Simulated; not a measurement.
# Field-gradient calculation of Al₃GaN₄

The run: field-gradient calculation of Al₃GaN₄ (P-43m, 8 atoms in the cell). Method and program: DFT PBEsol, scalar-relativistic, plane waves, PAW, no spin polarisation.

The structure derives from a Materials Project entry. It belongs to a series of runs on one base structure; here: field gradients and polarisation. Figures and captions count atoms from 1; the log counts them from 0 in places.

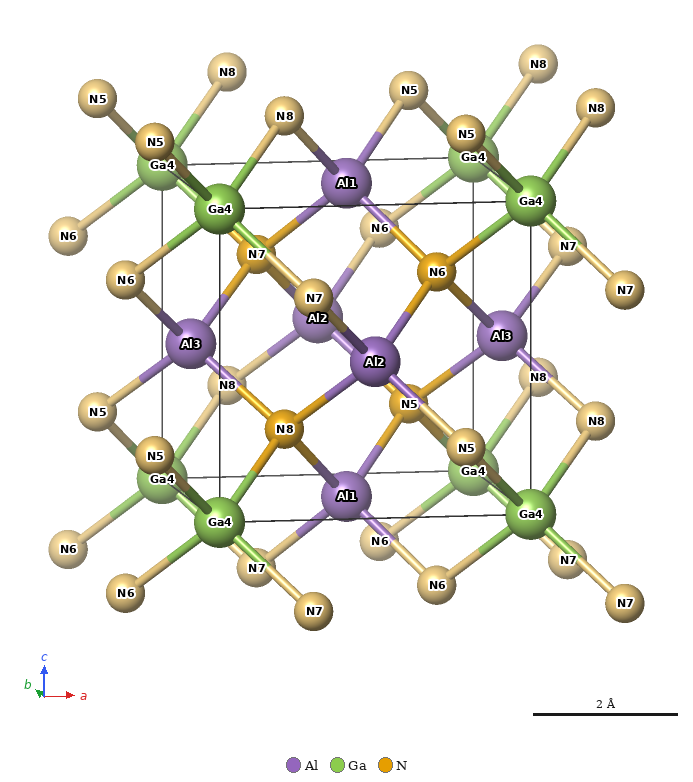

*The structure as given in the input (ball-and-stick view of the cell of the calculation, seen slightly off an axis; neighbours outside the cell are drawn fainter; atoms are numbered from 1 in the order of the input). An atom can appear more than once, as a periodic image.*

Near neighbours in the periodic cell (some may lie outside the picture): Al has 4 N at 1.90 Å; Ga has 4 N at 1.95 Å; N has 3 Al at 1.90 Å and 1 Ga at 1.95 Å.

**Summary**

| quantity | value |
| --- | --- |
| outcome | converged |
| space group (tolerance 0.01 Å) | P-43m (215) |
| electrons treated | 42 |
| free energy | −6840.5723 eV |
| Fermi energy | 7.508 eV |
| gap on the k-point mesh | 3.32 eV |
| pressure | 0.00 GPa |
| field gradient V_zz (10²¹ V/m²) | Al −0.39, Al −0.39, Al −0.39, Ga 0.0000, N 1.81, N 1.81, N 1.81, N 1.81 |
| largest force (length of the vector) | under 0.001 eV/Å |
| hardware | 2 threads of Intel Xeon @ 2.70GHz, 189 GiB of memory available, shared host |
| wall time | 9.1 s (CPU time 17 s) |
| peak memory | 0.49 GiB |

**Input file**
```yaml
crystal:
  lattice:
    - [4.4071832119, 0.0, 0.0]
    - [0.0, 4.4071832119, 0.0]
    - [0.0, 0.0, 4.4071832119]
  atoms:
    - { symbol: Al, position: [0.5, 0.5, 0.0] }
    - { symbol: Al, position: [0.5, 0.0, 0.5] }
    - { symbol: Al, position: [0.0, 0.5, 0.5] }
    - { symbol: Ga, position: [0.0, 0.0, 0.0] }
    - { symbol: "N", position: [0.7447085552, 0.7447085552, 0.2552914448] }
    - { symbol: "N", position: [0.7447085552, 0.2552914448, 0.7447085552] }
    - { symbol: "N", position: [0.2552914448, 0.7447085552, 0.7447085552] }
    - { symbol: "N", position: [0.2552914448, 0.2552914448, 0.2552914448] }
basis:
  ecutwfc: 420
kpoints:
  mp_grid: { grid: [6, 6, 6] }
hamiltonian:
  xc: pbesol
scf:
  occupations: { method: fixed }
output:
  forces: true
  stress: true
  eigenvalues: true
  efg: {}
  polarization: {}
checkpoint:
  read: start.run
  write: ck
  compress: false
  write_wavefunctions: false
  write_every: 100000
```

Launched with:
```bash
dft run input.yaml --threads 2 --pin off --max-ram 6144MiB --backend cpu --events-out ev --progress --plain --runs-dir out
```

**What the program printed**
```
Engine: dft, x86_64-unknown-linux-gnu
Pseudopotentials: kind: paw
Pseudopotential: Al, paw, valence charge 3, recommended cutoff 420 eV (normal), Al.paw
Pseudopotential: Ga, paw, valence charge 13, recommended cutoff 420 eV (normal), Ga.paw
Pseudopotential: N, paw, valence charge 5, recommended cutoff 420 eV (normal), N.paw
Functional definition: PBEsol
  exchange = pbesol_x
  correlation = pbesol_c
Crystal: 8 atoms, lattice volume = 85.602 Å³
Basis set: ecut = 420 eV, 1743 PW (Γ), exchange–correlation on 60×60×60 points (8 copies of the dense FFT grid, shifted against one another)
Bands: 29, of which v1, the nominal top of the filled ones, is band 21 counted from 1 (20 counted from 0)
Symmetry: 24 space group operations
Space group: P-43m (ITA 215), of the structure as read, at distance tolerance 4.4e-5 Å
k-points: 20 of 216 (time reversal used)
Non-local potential: Al, projectors of the file, l = 0: 2, l = 1: 2, l = 2: 1
Non-local potential: Ga, projectors of the file, l = 0: 2, l = 1: 2, l = 2: 3, l = 3: 1
Non-local potential: N, projectors of the file, l = 0: 2, l = 1: 2, l = 2: 1
PAW form: soft (Blöchl's): semilocal exchange-correlation on the pseudo side does not see the compensation charge
PAW frozen core: Al, regenerated for the run's functional, and the local potential with it (the file was generated under x = pbe(κ = 0.804, μ = 0.2195149727645171), c = pbe(β = 0.06672455060314922))
PAW frozen core: Ga, regenerated for the run's functional, and the local potential with it (the file was generated under x = pbe(κ = 0.804, μ = 0.2195149727645171), c = pbe(β = 0.06672455060314922))
PAW frozen core: N, regenerated for the run's functional, and the local potential with it (the file was generated under x = pbe(κ = 0.804, μ = 0.2195149727645171), c = pbe(β = 0.06672455060314922))
PAW one-centre angular grid: Al, 110 points (default); XC on 64 Gauss nodes
PAW one-centre angular grid: Ga, 590 points (default); XC on 64 Gauss nodes
PAW one-centre angular grid: N, 110 points (default); XC on 64 Gauss nodes
Initial density: read from a saved state, or passed on in memory by an earlier SCF of this step, an earlier step, the calling program or the single point that the run made first
Initial wavefunctions: pseudopotential atomic-orbital guess
Functional: x = pbesol(κ = 0.804, μ = 0.12345679012345678), c = pbesol(β = 0.046)
iter 1 solved again at ethr=2.93e-8 eV; its pass at ethr=3.10e-3 eV (dr2=1.23e-5 eV) is discarded
SCF iter   1: F=—  HF=-6840.572282 eV  |F-HF|=—  |Δ(HF+E_count)|=         —  Δρ=1.44e-7  dr2=7.83e-12  ethr=2.93e-8  ⟨swp⟩=3.0  Hψ=3856  notcnv=0  defer=109
eigensolver tolerance schedule: the retry pair's looser diagonalisation over-reported the residual by 1570593.64 of it (diagonalisation noise at an unbounded share of the residual, at the tolerance the schedule requests for it); recorded, not acted on — ethr = c·dr2/N_el stays at c = 1.0e-1
preconditioner: auto → Resta (q_TF=auto, 2.423 Å⁻¹)  ε∞=4.1  [insulator: Δε(μ)=3.321 eV  Ē_g=14.673 eV  n_scr=18 (ndim 8)  ℏωp=26.0 eV  f_vac=0.000  ε∞_Penn≈4.1]
SCF iter   2: F=-6840.572282 eV  HF=-6840.572282 eV  |F-HF|=6.37e-12  |Δ(HF+E_count)|=   4.19e-9  Δρ=8.60e-8  dr2=4.08e-12  ethr=1.00e-12  ⟨swp⟩=11.1  Hψ=2756  notcnv=0
SCF 1 converged in 2 iterations: F = -6840.572282 eV  dr2 = 4.08e-12
  greatest PAW one-centre occupation: 0.995 electrons in one spin orbital (limit 2), on the Ga atom at site 3 (counted from 0), in its partial waves of l = 2
NSCF: frozen V_eff on 23 k-points
SCF converged after 2 iterations
Free energy (F): -6840.572282 eV
Harris-Foulkes:  -6840.572282 eV  (|F-HF|=6.37e-12)
Internal energy: -6840.572282 eV  (E = F + TS)
E sigma→0 (E₀):  -6840.572282 eV
Fermi energy:    7.508460 eV
--- Per-component energies (eV) ---
  E_band       = 21.419714
  E_kinetic    = 722.300017
  E_local      = -3069.003145  (includes V_loc(G=0)·N_el)
  E_nonlocal   = 642.529947
  E_hartree    = 1344.226430
  E_xc         = -429.529095
  E_vxc        = -455.951342  (∫ρ·V_xc dr)
  E_paw        = -3809.149428  (= ΣΔE_a)
  E_vpaw       = -506.908825  (= ΣTr[D̂ρ^β])
  E_aug_tail   = 0.000327  (compensation charges beyond the density's cutoff)
  E_ewald      = -2242.980125
  E_core_change = 1.032790  (= ΣΔE_core)
  E_smearing   = -0.000000  (= −TS)
  E_closure    = 0.000000  (closes the sum)
  Σ components = -6840.572282   (vs F -6840.572282, Δ=0.00e0)
--- Forces (eV/Å), atoms counted from 1 ---
  atom   1  Al    -0.00000000     0.00000000     0.00000000
  atom   2  Al    -0.00000000    -0.00000000     0.00000000
  atom   3  Al    -0.00000000    -0.00000000     0.00000000
  atom   4  Ga    -0.00000000    -0.00000000     0.00000000
  atom   5  N      0.00002074     0.00002074    -0.00002074
  atom   6  N      0.00002074    -0.00002074     0.00002074
  atom   7  N     -0.00002074     0.00002074     0.00002074
  atom   8  N     -0.00002074    -0.00002074    -0.00002074
  max |Σ_I F_I| component: 1.65e-16 eV/Å
--- Stress (GPa, compression-positive) ---
        0.000571       0.000000       0.000000
        0.000000       0.000571      -0.000000
        0.000000      -0.000000       0.000571
  P = ⅓ Tr σ = 0.0006 GPa (0.006 kbar)
--- PAW observables at the nuclei: V_zz in 10²¹ V/m², potentials from the cell's mean, atoms counted from 1 ---
  atom   1  Al V_zz =    -0.390461   η = 0.0000   by run symmetry: allowed
            electrostatic potential = -1231.924220 V   contact ρ = none
  atom   2  Al V_zz =    -0.390461   η = 0.0000   by run symmetry: allowed
            electrostatic potential = -1231.924220 V   contact ρ = none
  atom   3  Al V_zz =    -0.390461   η = 0.0000   by run symmetry: allowed
            electrostatic potential = -1231.924220 V   contact ρ = none
  atom   4  Ga V_zz =    +0.000000   η = 0.0000   by run symmetry: forbidden
            electrostatic potential = -4132.777296 V   contact ρ = none
  atom   5  N  V_zz =    +1.807799   η = 0.0000   by run symmetry: allowed
            electrostatic potential = -516.585870 V   contact ρ = none
  atom   6  N  V_zz =    +1.807799   η = 0.0000   by run symmetry: allowed
            electrostatic potential = -516.585870 V   contact ρ = none
  atom   7  N  V_zz =    +1.807799   η = 0.0000   by run symmetry: allowed
            electrostatic potential = -516.585870 V   contact ρ = none
  atom   8  N  V_zz =    +1.807799   η = 0.0000   by run symmetry: allowed
            electrostatic potential = -516.585870 V   contact ρ = none
--- Band table (eV; the first three rows and the last of 20) ---
  k-point 0: bands = ["-7.6388", "-5.9317", "-5.9317", "-5.9317", "-5.1799", "-5.1799", "-4.1703", "-4.1703", "-4.1703", "1.7309", "2.6344", "2.6344", "5.5030", "5.5030", "5.5030", "5.5293", "5.5293", "5.5293", "7.5085", "7.5085", "7.5085", "10.8293", "10.8293", "10.8293", "10.9259", "14.4269", "16.0609", "16.0609", "19.3407"]
  k-point 1: bands = ["-7.5115", "-5.9835", "-5.9389", "-5.9389", "-5.1785", "-5.1751", "-4.3912", "-4.1438", "-4.1438", "1.9547", "2.7661", "2.8687", "5.1718", "5.2346", "5.2346", "5.2706", "5.6294", "5.6294", "6.8957", "7.3622", "7.3622", "11.1524", "11.4277", "11.4277", "11.6404", "14.8241", "16.3429", "16.5074", "18.8688"]
  k-point 2: bands = ["-7.1556", "-6.1936", "-5.9530", "-5.9530", "-5.1757", "-5.1615", "-4.8037", "-4.0906", "-4.0906", "2.4720", "3.1325", "3.5155", "4.4406", "4.6667", "4.7718", "4.7718", "5.7623", "5.9417", "5.9417", "6.9653", "6.9653", "12.1288", "12.7383", "12.7383", "12.7569", "15.5984", "17.0813", "17.5973", "18.0341"]
  k-point 19: bands = ["-6.2694", "-6.2694", "-6.2694", "-5.6892", "-5.1426", "-5.1426", "-4.4288", "-4.4288", "-4.4288", "0.8752", "1.5101", "1.5101", "1.5101", "6.7836", "6.7836", "6.7836", "6.9127", "6.9127", "7.1284", "7.1284", "7.1284", "12.9628", "14.4142", "14.4142", "14.4142", "16.8641", "17.0840", "17.0840", "17.0840"]
--- Formal polarisation (Berry phase): one branch of a lattice of values; only differences between neighbouring runs are physical ---
  axis  mesh            electronic          ionic      p = total  spread (rad)  least overlap  resolved gap  δp at fixed H ≤   (phases in cycles; p mod 1; gap in eV; gap and δp judge the states as solved, not the mesh's step, its correction or the SCF's stop)
  b1    6×6×6          -0.00000000    13.00000000    13.00000000      0.011583         0.9289        3.3208           3.0e-6
  b2    6×6×6           0.00000000    13.00000000    13.00000000      0.011583         0.9289        3.3208           3.0e-6
  b3    6×6×6           0.00000000    13.00000000    13.00000000      0.011583         0.9289        3.3208           3.0e-6
  quantum along a1:   0.05148465 e/Å² =    82.487508 µC/cm²
  quantum along a2:   0.05148465 e/Å² =    82.487508 µC/cm²
  quantum along a3:   0.05148465 e/Å² =    82.487508 µC/cm²
  P = (  0.66930049,   0.66930049,   0.66930049) e/Å² = ( 1072.337604,  1072.337604,  1072.337604) µC/cm²  (mod the quanta)
```
